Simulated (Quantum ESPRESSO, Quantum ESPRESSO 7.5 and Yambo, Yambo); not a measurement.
## Quasiparticle gap of LiTaO3 (R3c) in Yambo

Wanted: ground state, empty states, screening and self-energy for LiTaO3 (R3c).

Program: Quantum ESPRESSO 7.5 and Yambo 5.3.0. Level of theory: LDA and many-body steps on it, plane waves. Results are calculated unless marked as measured.

## (1) The structure

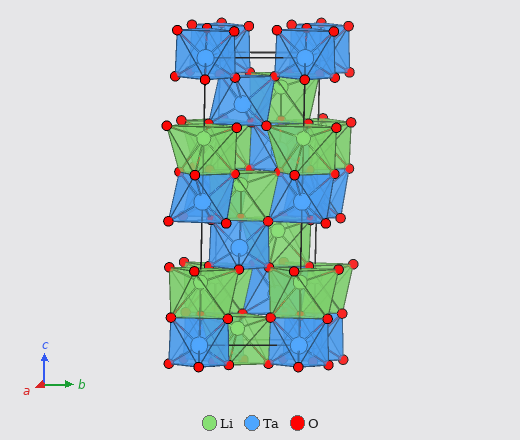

The cell as given, slightly off an axis (lithium green, tantalum blue, oxygen red). This picture shows the conventional cell, with its axes. Some periodic images of atoms are drawn too.

The cell and positions come from the Crystallography Open Database and are kept as given unless a step says otherwise. Spin-orbit coupling is left out unless a step names it.

## (2) Ground state

This step: Quantum ESPRESSO 7.5; DFT, LDA, plane waves, norm-conserving pseudopotentials.

The ground-state density comes first.

File pw.in:

```
&control
  calculation = 'scf'
  prefix = 'x'
  outdir = 'o'
  pseudo_dir = 'pseudo'
/
&system
  ibrav = 0
  nat = 10
  ntyp = 3
  ecutwfc = 72.0
  nbnd = 43
  force_symmorphic = .true.
/
&electrons
  conv_thr = 1e-10
  electron_maxstep = 80
  mixing_beta = 0.5
/
ATOMIC_SPECIES
  Li 6.94 Li.upf
  Ta 180.95 Ta.upf
  O 15.999 O.upf
CELL_PARAMETERS angstrom
  2.5770000000 1.4878316437 4.5943333333
  -2.5770000000 1.4878316437 4.5943333333
  0.0000000000 -2.9756632874 4.5943333333
ATOMIC_POSITIONS crystal
  Li 0.2808000000 0.2808000000 0.2808000000
  Li 0.7808000000 0.7808000000 0.7808000000
  Ta 0.0009000000 0.0009000000 0.0009000000
  Ta 0.5009000000 0.5009000000 0.5009000000
  O 0.1192700000 0.3637000000 0.7264300000
  O 0.7264300000 0.1192700000 0.3637000000
  O 0.3637000000 0.7264300000 0.1192700000
  O 0.2264300000 0.8637000000 0.6192700000
  O 0.8637000000 0.6192700000 0.2264300000
  O 0.6192700000 0.2264300000 0.8637000000
K_POINTS automatic
  6 6 6 0 0 0
```

Started as:

```console
$ OMP_NUM_THREADS=1 mpirun -n 4 pw.x -nk 4 -in pw.in > pw.out
```

Output:

```text
Program PWSCF v.7.5 starts

     This program is part of the open-source Quantum ESPRESSO suite
     for quantum simulation of materials; please cite
         "P. Giannozzi et al., J. Phys.:Condens. Matter 21 395502 (2009);
         "P. Giannozzi et al., J. Phys.:Condens. Matter 29 465901 (2017);
         "P. Giannozzi et al., J. Chem. Phys. 152 154105 (2020);
     in publications or presentations arising from this work. More details at
     Message from routine setup:
     using ibrav=0 with symmetry is DISCOURAGED, use correct ibrav instead

     G-vector sticks info

     bravais-lattice index     =            0
     lattice parameter (alat)  =      10.3440  a.u.
     unit-cell volume          =     713.2447 (a.u.)^3
     number of atoms/cell      =           10
     number of atomic types    =            3
     number of electrons       =        68.00
     number of Kohn-Sham states=           43
     kinetic-energy cutoff     =      72.0000  Ry
     charge density cutoff     =     288.0000  Ry
     scf convergence threshold =      1.0E-10
     mixing beta               =       0.5000
     number of iterations used =            8  plain     mixing
     Exchange-correlation= SLA  PW   NOGX NOGC
                           (   1   4   0   0   0   0   0)

     celldm(1)=  10.343980  celldm(2)=   0.000000  celldm(3)=   0.000000
     celldm(4)=   0.000000  celldm(5)=   0.000000  celldm(6)=   0.000000

     crystal axes: (cart. coord. in units of alat)
               a(1) = (   0.470788   0.271810   0.839332 )
               a(2) = (  -0.470788   0.271810   0.839332 )
               a(3) = (   0.000000  -0.543619   0.839332 )

     reciprocal axes: (cart. coord. in units 2 pi/alat)
               b(1) = (  1.062049  0.613174  0.397141 )
               b(2) = ( -1.062049  0.613174  0.397141 )
               b(3) = (  0.000000 -1.226348  0.397141 )
     Pseudo is Norm-conserving, Zval =  3.0
     Generated using ONCVPSP code by D. R. Hamann
     Using radial grid of 1944 points,  4 beta functions with:
     Pseudo is Norm-conserving + core correction, Zval = 13.0
     Generated using ONCVPSP code by D. R. Hamann
     Using radial grid of 1432 points,  8 beta functions with:
     Pseudo is Norm-conserving + core correction, Zval =  6.0
     Generated using ONCVPSP code by D. R. Hamann
     Using radial grid of  926 points,  5 beta functions with:
     Li                3.00     6.94000     Li( 1.00)
     Ta               13.00   180.95000     Ta( 1.00)
     O                 6.00    15.99900     O ( 1.00)

      3 Sym. Ops. (no inversion) found

   Cartesian axes

     site n.     atom                  positions (alat units)
         1        Li     tau(   1) = (   0.0000000   0.0000000   0.7070531  )
         2        Li     tau(   2) = (  -0.0000000  -0.0000000   1.9660509  )
         3        Ta     tau(   3) = (   0.0000000  -0.0000000   0.0022662  )
         4        Ta     tau(   4) = (   0.0000000  -0.0000000   1.2612639  )
         5        O      tau(   5) = (  -0.1150748  -0.2636255   1.0150879  )
         6        O      tau(   6) = (   0.2858438   0.0321551   1.0150879  )
         7        O      tau(   7) = (  -0.1707690   0.2314704   1.0150879  )
         8        O      tau(   8) = (  -0.3000192  -0.0403393   1.4347538  )
         9        O      tau(   9) = (   0.1150748   0.2799939   1.4347538  )
        10        O      tau(  10) = (   0.1849445  -0.2396546   1.4347538  )

     number of k points=    40
                       cart. coord. in units 2pi/alat
        k(    1) = (   0.0000000   0.0000000   0.0000000), wk =   0.0092593
        k(    2) = (   0.0000000  -0.2043914   0.0661902), wk =   0.0555556
        k(    3) = (   0.0000000  -0.4087827   0.1323804), wk =   0.0555556
        k(    4) = (  -0.0000000   0.6131741  -0.1985707), wk =   0.0277778
        k(    5) = (  -0.1770081  -0.1021957   0.1323804), wk =   0.0555556
        k(    6) = (  -0.1770081  -0.3065870   0.1985707), wk =   0.0555556
        k(    7) = (  -0.1770081   0.7153697  -0.1323804), wk =   0.0555556
        k(    8) = (  -0.1770081   0.5109784  -0.0661902), wk =   0.0555556
        k(    9) = (  -0.1770081   0.3065870   0.0000000), wk =   0.0555556
        k(   10) = (  -0.3540162  -0.2043914   0.2647609), wk =   0.0555556
     [... 28 further rows ...]
        k(   39) = (  -0.1770081  -0.5109784  -0.1323804), wk =   0.0555556
        k(   40) = (   0.7080324  -0.2043914   0.2647609), wk =   0.0555556

     Dense  grid:    58865 G-vectors     FFT dimensions: (  60,  60,  60)

     Initial potential from superposition of free atoms

     starting charge      67.9892, renormalised to      68.0000
     Starting wfcs are   48 randomized atomic wfcs

     per-process dynamical memory:   108.5 Mb

     Self-consistent Calculation

     iteration #  1     ecut=    72.00 Ry     beta= 0.50

     total energy              =    -487.16219217 Ry
     estimated scf accuracy    <       3.15421678 Ry

     iteration #  2     ecut=    72.00 Ry     beta= 0.50

     total energy              =    -487.99710891 Ry
     estimated scf accuracy    <       1.64460736 Ry

     iteration #  3     ecut=    72.00 Ry     beta= 0.50

     total energy              =    -488.32246613 Ry
     estimated scf accuracy    <       0.03505159 Ry

     iteration #  4     ecut=    72.00 Ry     beta= 0.50

     total energy              =    -488.32793707 Ry
     estimated scf accuracy    <       0.00777842 Ry

     iteration #  5     ecut=    72.00 Ry     beta= 0.50

     total energy              =    -488.32929706 Ry
     estimated scf accuracy    <       0.00143480 Ry

     iteration #  6     ecut=    72.00 Ry     beta= 0.50

     total energy              =    -488.32941781 Ry
     estimated scf accuracy    <       0.00010471 Ry

     iteration #  7     ecut=    72.00 Ry     beta= 0.50

     total energy              =    -488.32945135 Ry
     estimated scf accuracy    <       0.00003569 Ry

     iteration #  8     ecut=    72.00 Ry     beta= 0.50

     total energy              =    -488.32944397 Ry
     estimated scf accuracy    <       0.00002172 Ry

     iteration #  9     ecut=    72.00 Ry     beta= 0.50

     total energy              =    -488.32944795 Ry
     estimated scf accuracy    <       0.00000009 Ry

     iteration # 10     ecut=    72.00 Ry     beta= 0.50

     total energy              =    -488.32944809 Ry
     estimated scf accuracy    <       0.00000030 Ry

     iteration # 11     ecut=    72.00 Ry     beta= 0.50

     total energy              =    -488.32944803 Ry
     estimated scf accuracy    <       0.00000015 Ry

     iteration # 12     ecut=    72.00 Ry     beta= 0.50

     total energy              =    -488.32944806 Ry
     estimated scf accuracy    <          3.2E-10 Ry

     iteration # 13     ecut=    72.00 Ry     beta= 0.50

     total energy              =    -488.32944806 Ry
     estimated scf accuracy    <          3.1E-10 Ry

     iteration # 14     ecut=    72.00 Ry     beta= 0.50

     End of self-consistent calculation

          k = 0.0000 0.0000 0.0000 (  7325 PWs)   bands (ev):

   -59.6502 -59.6456 -34.2618 -34.2586 -26.3178 -26.3178 -26.2823 -26.2060
   -26.2060 -26.1505  -9.8694  -8.9269  -8.9269  -7.9242  -7.7665  -7.7665
     2.4064   2.5003   2.5003   2.8406   2.8406   3.1263   4.8557   4.8557
     5.0335   5.8805   6.4209   6.5175   6.5175   6.7090   6.7090   6.8147
     7.1769   7.1769  10.9939  10.9939  11.3435  13.0768  13.0768  13.6173
    14.0520  16.1765  16.1765

          k = 0.0000-0.2044 0.0662 (  7339 PWs)   bands (ev):

   -59.6498 -59.6459 -34.2616 -34.2588 -26.3113 -26.3106 -26.2734 -26.2143
   -26.2138 -26.1593  -9.7480  -8.8657  -8.8622  -8.0172  -7.9013  -7.8594
     2.4725   2.6133   2.6726   2.9320   3.0485   3.3432   4.5871   4.7446
     4.8006   5.8190   6.1908   6.2818   6.4705   6.6428   6.8117   6.8706
     7.0512   7.1191  11.1279  11.1506  11.4949  13.0863  13.1667  13.4015
    14.4375  16.0322  16.2009

          k = 0.0000-0.4088 0.1324 (  7343 PWs)   bands (ev):

   -59.6490 -59.6467 -34.2611 -34.2594 -26.2926 -26.2907 -26.2492 -26.2363
   -26.2348 -26.1834  -9.4075  -8.7057  -8.6831  -8.3551  -8.1517  -8.0956
     2.7412   2.8927   3.0134   3.3575   3.5759   3.8006   4.0259   4.3093
     4.4440   5.2881   5.5267   5.7404   6.5874   6.7217   6.7686   6.8608
     6.9926   7.0966  11.4268  11.5526  12.0040  12.7294  13.0419  13.0707
    15.3245  15.9808  16.5592

          k =-0.0000 0.6132-0.1986 (  7372 PWs)   bands (ev):

     [... further k-points ...]

     highest occupied, lowest unoccupied level (ev):     7.1978   10.9939

!    total energy              =    -488.32944806 Ry
     estimated scf accuracy    <          6.2E-12 Ry

     The total energy is the sum of the following terms:
     one-electron contribution =    -148.09471868 Ry
     hartree contribution      =     104.04323125 Ry
     xc contribution           =    -114.67880575 Ry
     ewald contribution        =    -329.59915487 Ry

     convergence has been achieved in  14 iterations

     XML data file, charge density, pseudopotentials, collected wavefunctions

=------------------------------------------------------------------------------=
   JOB DONE.
=------------------------------------------------------------------------------=
```

It took 2.2 min on 4 MPI ranks of Intel Xeon Platinum 8259CL at 2.50GHz (Skylake/Cascade Lake), shared host; peak memory 0.68 GiB.

This step gave:

* total energy: -6644.0606 eV
* gap: 3.796 eV
* k of the valence top: 0.1667, 0.1667, 0.1667
* k of the conduction bottom: 0, 0, 0
* least direct gap: 3.817 eV

The gap is indirect, with the least direct gap 0.02 eV higher.

[end of part 1 of 3]

[Paths, hosts, dates, memory and timing lines, banners, echoed tables and standing remarks are left out of the program output.]

[Logs are printed without paths, hosts, clocks, repeated set-up lines and the standing remarks that a program may print on its own settings, such as how far it seeks lower states.]

[Runs of the session that timed out or met a known fault of the program may be left out.]

[Hosts, paths, dates, database ids (printed as entryN), source tags and the programs' standing remarks are cut or masked in the printed files.]
